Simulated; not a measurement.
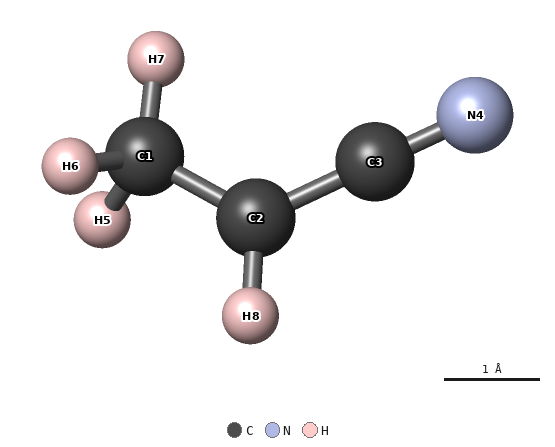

Fig. 1: The structure (ball-and-stick view, seen at a tilt; atoms are numbered from 1 in the order of the input).

## Single-point calculation of C₃H₄N (charge +1)

- system: C₃H₄N, charge +1, SMILES C[CH+]C#N
- method: RKS PBE0-D4/def2-TZVPP

The geometry is a minimum found at another level. The geometry comes from this level: PBE0-D4/def2-TZVP.

Output
```
Functional definition: PBE0
  name "PBE0"
  cite "Adamo & Barone, J. Chem. Phys. 110, 6158 (1999) doi:10.1063/1.478522"
  cite "Perdew, Burke & Ernzerhof, Phys. Rev. Lett. 77, 3865 (1996) doi:10.1103/PhysRevLett.77.3865"
  parent pbe
  parameter a = 0.25
  parameter kappa = 0.804
  parameter beta = 0.06672455060314922
  exchange = (1 - a)*pbe_x(kappa = kappa, mu = beta*pi^2/3) + a*exact_x
  correlation = pbe_c(beta = beta)
931 factors; their error is unknown
mean field evaluation 1: about -4643.1219 eV, gradient 6.1e1 eV
mean field evaluation 2: about -4641.3869 eV, gradient 6.4e1 eV
mean field evaluation 4: about -4651.2441 eV, gradient 3.1e0 eV
mean field evaluation 8: about -4651.2680 eV, gradient 4.9e-1 eV
mean field evaluation 16: about -4651.2683 eV, gradient 2.5e-5 eV
mean field -4651.26829260 eV, -170.9309570103 hartree, gradient 2.5e-5 eV, S^2 0.000000; 0 other end points of the search recorded, 0 dependent functions left out
reference -4651.26831915 eV, -170.9309579858 hartree; 14, 14 occupied and 166, 166 virtual orbitals, 931 factors
Total energy: -4651.34597823 eV, -170.9338119043 hartree
```

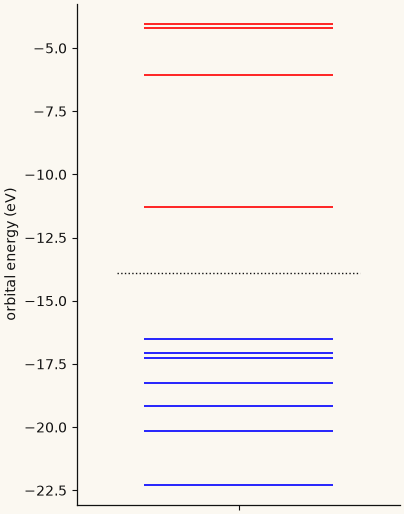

Fig. 2: Orbital energies near the frontier; the dotted line parts filled from empty levels, and levels within 0.02 eV of each other stand side by side. Highest filled −16.51 eV, lowest empty −11.31 eV, 5.20 eV apart.

This output came from the following input.

The input
```yaml
crystal:
  periodic: [false, false, false]
  atoms:
    - {symbol: C, position_ang: [-0.512130, 0.738645, -0.296812]}
    - {symbol: C, position_ang: [-0.069652, -0.471707, 0.307789]}
    - {symbol: C, position_ang: [1.228541, -0.954148, 0.222570]}
    - {symbol: N, position_ang: [2.313134, -1.362770, 0.153915]}
    - {symbol: H, position_ang: [-1.405155, 0.489377, -0.911196]}
    - {symbol: H, position_ang: [-1.014190, 1.339482, 0.492057]}
    - {symbol: H, position_ang: [0.231494, 1.304574, -0.849170]}
    - {symbol: H, position_ang: [-0.772041, -1.083442, 0.880857]}
basis:
  gaussian: {orbitals: def2-TZVPP}
total_charge: 1
hamiltonian: {xc: pbe0, dispersion: d4}
output: {orbitals: {seedname: orbitals}}
```

Command:
```bash
dft run in.yaml --threads 2 --pin off --events-out ev --progress --plain --max-ram 4352MiB
```

Key numbers

- outcome: converged
- total energy: −4651.3460 eV
- mean-field energy: −4651.2683 eV
- dispersion energy: −0.0777 eV
- SCF solution under orbital rotations: stable
- HOMO: −16.51 eV
- LUMO: −11.31 eV
- hardware: 2 threads of Arm Neoverse V1, 23 GiB of memory available, shared host
- wall time: 2.2 s (CPU time 4.2 s)
- peak memory: 0.31 GiB
